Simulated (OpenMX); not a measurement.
```yaml
crystal:
  lattice:
    - [-1.57504, -1.54915, -1.58314]
    - [1.59860, 1.53181, -1.58936]
    - [1.61363, -1.57040, 1.56580]
  atoms:
    - { symbol: Mo, position: [0.00000, 0.00000, 0.00000] }
```

Space group P-1; a structure from a database of computed crystals, not necessarily the ambient phase; changed on purpose from its base cell (cell strained at random at fixed volume); computed pressure about −5 GPa in this cell.

Method: OpenMX Kohn-Sham DFT of a periodic cell, PBE with D3(BJ), OpenMX 2013 PBE set (OpenMX).

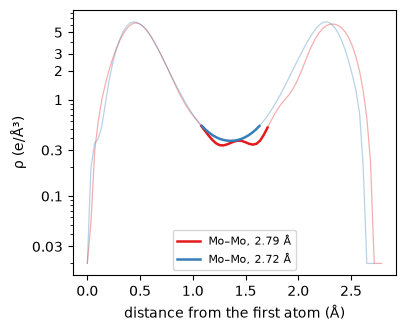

Mo. Valence charge density (pseudo) along straight lines between neighbouring atoms. Thin, pale parts lie inside the atomic spheres.

The density is the valence pseudo-density of a pseudopotential calculation; it isn't the true density close to the nuclei.

**What can be read from the curves?**

Mo–Mo (2.79 Å): ρ is about 0.37 e/Å³ halfway.
Mo–Mo (2.72 Å): ρ is about 0.37 e/Å³ halfway.

Cost: the PBE+D3(BJ) single point behind this needed 50 s on one thread of Arm Neoverse V2. The host was shared, so the time is rough.
